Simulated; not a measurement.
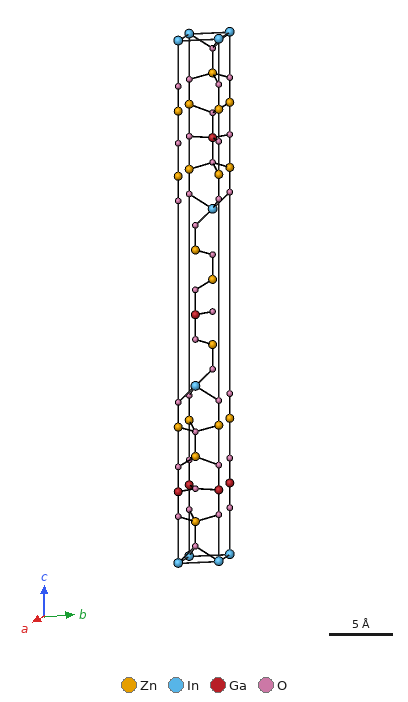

Fig. 1: The structure (ball-and-stick view of the cell 3 times as large as that of the calculation, set on its symmetry axes, seen slightly off an axis). An atom can appear more than once, as a periodic image.

## Single-point calculation of Zn₃InGaO₆

The run: single-point calculation of Zn₃InGaO₆ (11 atoms in the cell). Method and program: DFT r2SCAN, scalar-relativistic, plane waves, PAW, no spin polarisation.

The structure derives from a Materials Project entry.

Input file:
```yaml
crystal:
  lattice:
    - [1.6684887915, 0.9633024529, 14.0415186063]
    - [-1.6684887915, 0.9633024529, 14.0415186063]
    - [0.0, -1.9266049058, 14.0415186063]
  atoms:
    - { symbol: Zn, position: [0.26097, 0.26097, 0.26097] }
    - { symbol: Zn, position: [0.741115, 0.741115, 0.741115] }
    - { symbol: Zn, position: [0.865727, 0.865727, 0.865727] }
    - { symbol: In, position: [0.000896, 0.000896, 0.000896] }
    - { symbol: Ga, position: [0.137173, 0.137173, 0.137173] }
    - { symbol: O, position: [0.913205, 0.913205, 0.913205] }
    - { symbol: O, position: [0.089752, 0.089752, 0.089752] }
    - { symbol: O, position: [0.184721, 0.184721, 0.184721] }
    - { symbol: O, position: [0.804268, 0.804268, 0.804268] }
    - { symbol: O, position: [0.693896, 0.693896, 0.693896] }
    - { symbol: O, position: [0.308279, 0.308279, 0.308279] }
basis:
  ecutwfc: 500
kpoints:
  mp_grid: { grid: [6, 6, 6] }
hamiltonian:
  xc: r2scan
scf:
  occupations: { method: gaussian, width: 0.1 }
output:
  forces: true
  stress: true
  eigenvalues: true
```

Launched with:
```bash
dft run input.yaml --threads 2 --pin off --max-ram 5120MiB --backend cpu --events-out ev --progress --plain --runs-dir out
```

What the program printed:
```
basis.fft_grid_basis auto: the FFT boxes are laid along the combinations [[1, 0, -1], [0, 1, -1], [0, 0, 1]] of the cell's own vectors, 3.337, 3.337 and 14.173 Å long. The dense box has 25×25×108 points. Along the cell's own vectors, as sized, it would have 108×108×108, 18.66 times as many. Of the 6 symmetry operations that the crystal satisfies within crystal.symmetry.tolerance (time reversal apart; of a slab, those that keep its plane) the dense box along the cell's own vectors carries 6, and the one as laid loses 4 of those. basis.fft_grid_basis: typed keeps the cell's own vectors: state it where this run's energies or levels are differenced outside the engine with another run's, or held beside a run that keeps those vectors.
Engine: dft, aarch64-unknown-linux-gnu
Pseudopotentials: kind: paw
Pseudopotential: Zn, paw, valence charge 12, recommended cutoff 500 eV (meta_gga), Zn.paw
Pseudopotential: In, paw, valence charge 13, recommended cutoff 500 eV (meta_gga), In.paw
Pseudopotential: Ga, paw, valence charge 13, recommended cutoff 500 eV (meta_gga), Ga.paw
Pseudopotential: O, paw, valence charge 6, recommended cutoff 500 eV (meta_gga), O.paw
Functional definition: r2SCAN
  parameter k0 = 0.174
  parameter k1 = 0.065
  parameter a1 = 4.9479
  exchange = r2scan_x(k0 = k0, k1 = k1, a1 = a1)
  correlation = r2scan_c
Crystal: 11 atoms, lattice volume = 135.410 Å³
Basis set: ecut = 500 eV, 3405 PW (Γ), FFT grids on a1−a3, a2−a3, a3, exchange–correlation on 100×100×432 points (64 copies of the dense FFT grid, shifted against one another)
Bands: 60, of which v1, the nominal top of the filled ones, is band 49 counted from 1 (48 counted from 0)
Symmetry: 6 space group operations
Space group: R3m (ITA 160), of the structure as read, at distance tolerance 5.1e-5 Å
k-points: 32 of 216 (time reversal used)
Non-local potential: Zn, projectors of the file, l = 0: 2, l = 1: 2, l = 2: 3, l = 3: 1
Non-local potential: In, projectors of the file, l = 0: 2, l = 1: 2, l = 2: 2, l = 3: 2
Non-local potential: Ga, projectors of the file, l = 0: 2, l = 1: 2, l = 2: 3, l = 3: 1
Non-local potential: O, projectors of the file, l = 0: 2, l = 1: 2, l = 2: 1
PAW form: soft (Blöchl's): semilocal exchange-correlation on the pseudo side does not see the compensation charge
PAW frozen core: Zn, regenerated for the run's functional (the file was generated under x = pbe(κ = 0.804, μ = 0.2195149727645171), c = pbe(β = 0.06672455060314922))
PAW frozen core: In, regenerated for the run's functional (the file was generated under x = pbe(κ = 0.804, μ = 0.2195149727645171), c = pbe(β = 0.06672455060314922))
PAW frozen core: Ga, regenerated for the run's functional (the file was generated under x = pbe(κ = 0.804, μ = 0.2195149727645171), c = pbe(β = 0.06672455060314922))
PAW frozen core: O, regenerated for the run's functional (the file was generated under x = pbe(κ = 0.804, μ = 0.2195149727645171), c = pbe(β = 0.06672455060314922))
PAW one-centre angular grid: Zn, 590 points (default); XC on 261 of its mesh's 2673 points in the sphere
PAW one-centre angular grid: In, 590 points (default); XC on 289 of its mesh's 2783 points in the sphere
PAW one-centre angular grid: Ga, 590 points (default); XC on 160 Gauss nodes
PAW one-centre angular grid: O, 302 points (default); XC on 160 Gauss nodes
Initial density: superposition of atomic densities (neutral atoms: chi_scale 0, normalization atom), corrected by the library's trained network
Initial wavefunctions: pseudopotential atomic-orbital guess
Functional: x = r2scan, c = r2scan; τ floored in thin density (d = 2e-4 eV/Å³)
SCF iter   1: F=—  HF=-22794.447140 eV  |F-HF|=—  |Δ(HF+E_count)|=         —  Δρ=1.69e-2  dr2=2.18e-1  dr2_τ=2.93e-1  ethr=1.77e-3  ⟨swp⟩=6.4  Hψ=7072  notcnv=0  defer=18
preconditioner: auto → Resta (q_TF=auto, 2.585 Å⁻¹)  ε∞=5.3  [insulator: Δε(μ)=1.609 eV  Ē_g=15.319 eV  σ=0.100 eV  W_gap=1.00  n_scr=46 (ndim 8)  ℏωp=31.6 eV  f_vac=0.049  D(μ)=0.00/eV (n_scr^D=0)  ε∞_Penn≈5.3]
SCF iter   2: F=—  HF=-22794.550224 eV  |F-HF|=—  |Δ(HF+E_count)|=   1.03e-1  Δρ=5.58e-3  dr2=3.49e-2  dr2_τ=1.81e-3  ethr=2.22e-4  ⟨swp⟩=2.0  Hψ=3766  notcnv=0  defer=170
SCF iter   3: F=—  HF=-22794.544545 eV  |F-HF|=—  |Δ(HF+E_count)|=   5.68e-3  Δρ=4.26e-3  dr2=1.47e-2  dr2_τ=6.30e-4  ethr=3.56e-5  ⟨swp⟩=2.0  Hψ=2794  notcnv=0  defer=106
automatic band count: iteration 3 solves 58 bands in place of 60: the levels show a gap, and the empty bands left out lie too high to hold charge; the band table lists the bands solved (type scf.n_extra_bands for more)
SCF iter   4: F=—  HF=-22794.541916 eV  |F-HF|=—  |Δ(HF+E_count)|=   2.63e-3  Δρ=5.84e-4  dr2=6.17e-4  dr2_τ=9.86e-5  ethr=1.50e-5  ⟨swp⟩=2.2  Hψ=2684  notcnv=0  defer=106
SCF iter   5: F=—  HF=-22794.541944 eV  |F-HF|=—  |Δ(HF+E_count)|=   2.80e-5  Δρ=3.01e-4  dr2=1.07e-4  dr2_τ=8.92e-6  ethr=6.30e-7  ⟨swp⟩=2.0  Hψ=3402  notcnv=0  defer=106
SCF iter   6: F=—  HF=-22794.541981 eV  |F-HF|=—  |Δ(HF+E_count)|=   3.72e-5  Δρ=1.68e-4  dr2=3.23e-5  dr2_τ=3.33e-6  ethr=1.09e-7  ⟨swp⟩=2.0  Hψ=3318  notcnv=0  defer=106
SCF iter   7: F=—  HF=-22794.542081 eV  |F-HF|=—  |Δ(HF+E_count)|=   9.97e-5  Δρ=3.93e-5  dr2=2.59e-6  dr2_τ=1.57e-7  ethr=3.29e-8  ⟨swp⟩=2.0  Hψ=3358  notcnv=0  defer=106
SCF iter   8: F=—  HF=-22794.542081 eV  |F-HF|=—  |Δ(HF+E_count)|=   5.93e-7  Δρ=2.01e-5  dr2=5.12e-7  dr2_τ=2.69e-8  ethr=2.64e-9  ⟨swp⟩=2.0  Hψ=3108  notcnv=0  defer=106
SCF iter   9: F=—  HF=-22794.542082 eV  |F-HF|=—  |Δ(HF+E_count)|=   3.42e-8  Δρ=1.09e-5  dr2=1.45e-7  dr2_τ=5.79e-9  ethr=5.22e-10  ⟨swp⟩=2.0  Hψ=3168  notcnv=0  defer=106
SCF iter  10: F=-22794.542081 eV  HF=-22794.542081 eV  |F-HF|=1.58e-8  |Δ(HF+E_count)|=   5.04e-8  Δρ=4.27e-6  dr2=2.15e-8  dr2_τ=9.37e-10  ethr=1.02e-10  ⟨swp⟩=10.8  Hψ=8080  notcnv=0
SCF 1 converged in 10 iterations: F = -22794.542081 eV  dr2 = 2.15e-8
  greatest PAW one-centre occupation: 0.997 electrons in one spin orbital (limit 2), on the Ga atom at site 4 (counted from 0), in its partial waves of l = 2
```

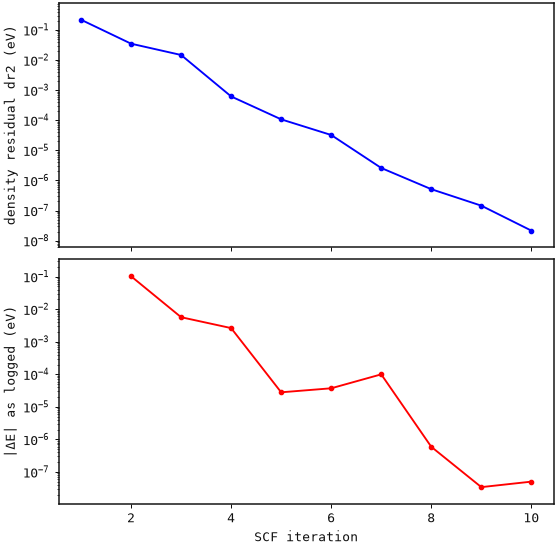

Fig. 2: Convergence of the self-consistent field: density residual dr2 and size of the energy change against the SCF iteration. The residual falls at every step.

```
SCF converged after 10 iterations
Free energy (F): -22794.542081 eV
Harris-Foulkes:  -22794.542081 eV  (|F-HF|=1.58e-8)
Internal energy: -22794.542081 eV  (E = F + TS)
E sigma→0 (E₀):  -22794.542081 eV
Fermi energy:    7.700163 eV
--- Per-component energies (eV) ---
  E_band       = -26.976563
  E_kinetic    = 1802.484743
  E_local      = -10308.993976  (includes V_loc(G=0)·N_el)
  E_nonlocal   = 2964.781088
  E_hartree    = 4323.670269
  E_xc         = -1066.231862
  E_vxc        = -947.736717  (∫ρ·V_xc dr)
  E_paw        = -12730.201460  (= ΣΔE_a)
  E_vpaw       = -2243.493356  (= ΣTr[D̂ρ^β])
  E_aug_tail   = 0.006121  (compensation charges beyond the density's cutoff)
  E_vtau       = 58.641684  (kinetic-family band-sum trace: ∫τ·v_τ [+ j·A + Jᵃ·Aᵃ] dr)
  E_ewald      = -7779.629978
  E_core_change = -0.427026  (= ΣΔE_core)
  E_smearing   = -0.000000  (= −TS)
  E_closure    = 0.000000  (closes the sum)
  Σ components = -22794.542081   (vs F -22794.542081, Δ=0.00e0)
--- Forces (eV/Å), atoms counted from 1 ---
  atom   1  Zn     0.00000000     0.00000000     0.01867316
  atom   2  Zn     0.00000000    -0.00000000     0.07753106
  atom   3  Zn     0.00000000    -0.00000000    -0.04043921
  atom   4  In     0.00000000    -0.00000000     0.02567050
  atom   5  Ga     0.00000000     0.00000000    -0.03723032
  atom   6  O      0.00000000     0.00000000    -0.01044230
  atom   7  O      0.00000000    -0.00000000     0.02889241
  atom   8  O      0.00000000    -0.00000000    -0.09152623
  atom   9  O      0.00000000     0.00000000    -0.06454604
  atom  10  O      0.00000000    -0.00000000    -0.05024868
  atom  11  O      0.00000000     0.00000000     0.14342147
  max |Σ_I F_I| component: 2.44e-4 eV/Å
--- Stress (GPa, compression-positive) ---
       -7.089364       0.000000       0.000000
        0.000000      -7.089364      -0.000000
        0.000000      -0.000000      -7.466878
  P = ⅓ Tr σ = -7.2152 GPa (-72.152 kbar)
--- Band table (eV; the first three rows and the last of 32) ---
  k-point 0: bands = ["-12.8689", "-11.7087", "-11.3477", "-11.2070", "-10.9819", "-10.6570", "-7.1124", "-7.1124", "-6.6797", "-6.6797", "-6.2800", "-6.1989", "-6.1989", "-6.1128", "-5.8748", "-5.8748", "1.3262", "1.5825", "1.6992", "1.6992", "1.7598", "1.7598", "1.8007", "1.8007", "1.9630", "2.0603", "2.7031", "2.7031", "2.7591", "2.7591", "2.8522", "2.8522", "2.9916", "4.1476", "4.1882", "4.1882", "4.8543", "5.2743", "5.5851", "5.5851", "6.1015", "6.1015", "6.5747", "6.5747", "6.5842", "6.7019", "6.7019", "7.0017", "7.0017", "8.3812", "10.2385", "10.4683", "12.2471", "12.6112", "13.2199", "16.8276", "17.4787", "17.6926"]
  k-point 1: bands = ["-12.7248", "-11.5482", "-11.2546", "-11.1617", "-10.9275", "-10.7468", "-7.0575", "-7.0545", "-6.7042", "-6.6832", "-6.2794", "-6.1229", "-6.0872", "-6.0345", "-5.8805", "-5.8147", "1.3958", "1.4840", "1.5953", "1.6913", "1.7815", "1.8214", "1.8493", "1.8890", "1.9049", "2.1217", "2.5716", "2.6967", "2.7077", "2.7559", "2.7726", "2.8502", "2.9465", "3.8104", "3.8736", "4.0415", "4.5123", "4.8801", "5.2752", "5.2799", "5.7103", "5.9639", "6.0411", "6.1663", "6.3103", "6.4667", "6.5458", "6.6063", "6.8120", "9.8370", "10.9274", "11.2413", "12.8211", "13.2800", "14.1779", "16.2571", "16.8015", "17.6080"]
  k-point 2: bands = ["-12.4160", "-11.2529", "-11.1137", "-11.0459", "-10.9179", "-10.7402", "-6.9339", "-6.8628", "-6.7536", "-6.6901", "-6.3220", "-6.1087", "-6.0480", "-5.9108", "-5.8050", "-5.4080", "0.4247", "1.4470", "1.5661", "1.6441", "1.9133", "1.9189", "2.0228", "2.0296", "2.1366", "2.1991", "2.4869", "2.5976", "2.6509", "2.7242", "2.8003", "2.8526", "2.9217", "3.3373", "3.4413", "3.6877", "3.9608", "4.0399", "4.3701", "4.6938", "5.0549", "5.4490", "5.6521", "5.7513", "5.8216", "6.1191", "6.2588", "6.4726", "6.5301", "11.9397", "12.2361", "12.4870", "13.4445", "14.0912", "15.1620", "15.9010", "16.1433", "16.4749"]
  k-point 31: bands = ["-12.8688", "-11.7123", "-11.3239", "-11.2293", "-10.9818", "-10.6549", "-7.1124", "-7.1124", "-6.6797", "-6.6797", "-6.2803", "-6.1989", "-6.1989", "-6.1125", "-5.8748", "-5.8748", "1.3536", "1.5812", "1.6993", "1.6993", "1.7596", "1.7596", "1.7889", "1.8008", "1.8008", "2.2562", "2.7041", "2.7041", "2.7573", "2.7573", "2.8530", "2.8530", "2.9318", "4.1880", "4.1880", "4.2777", "4.5320", "5.5867", "5.5867", "5.7381", "6.0983", "6.0983", "6.2005", "6.5774", "6.5774", "6.7018", "6.7018", "7.0009", "7.0009", "9.0258", "9.1886", "11.3009", "11.8623", "12.6192", "13.2933", "16.7596", "17.5978", "17.6924"]
```

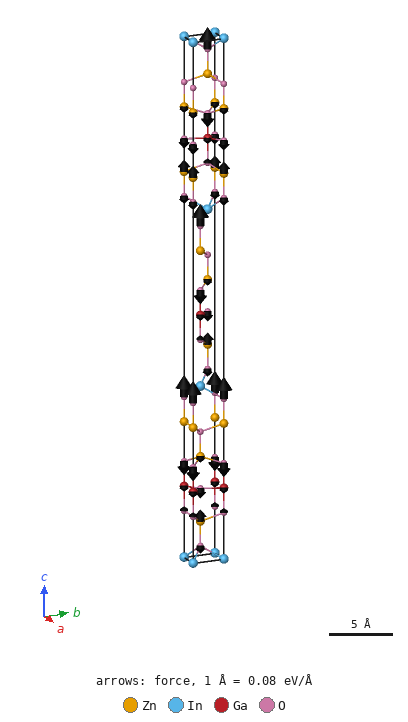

Fig. 3: Forces on the atoms as black arrows (ball-and-stick view of the cell 3 times as large as that of the calculation, set on its symmetry axes, seen slightly off an axis). The largest act on O11 (0.14 eV/Å); O8 (0.09 eV/Å); Zn2 (0.08 eV/Å); O9 (0.06 eV/Å), among others. Atoms are counted from 1 in the order of the input and aren't labelled in the picture. The geometry is not a stationary point of this energy.

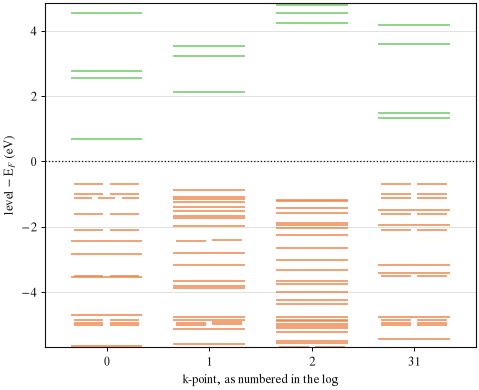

Fig. 4: Kohn–Sham levels near the Fermi level (dotted) at the few k-points that the log prints; levels within 0.02 eV of each other stand side by side. Among these points the highest filled and lowest empty levels are 1.38 eV apart, which is the gap on the mesh.

Results in brief:

| quantity | value |
| --- | --- |
| outcome | converged |
| space group (tolerance 0.01 Å) | R3m (160) |
| electrons treated | 98 |
| free energy | −22794.5421 eV |
| Fermi energy | 7.700 eV |
| gap on the k-point mesh | 1.38 eV |
| pressure | −7.22 GPa |
| largest force (length of the vector) | 0.143 eV/Å |
| hardware | 2 threads of Arm Neoverse V2, 24 GiB of memory available, shared host |
| wall time | 27 s (CPU time 54 s) |
| peak memory | 0.76 GiB |

Remarks:

The cell is under a tension of 7.2 GPa at this level, so it is not at its equilibrium volume.
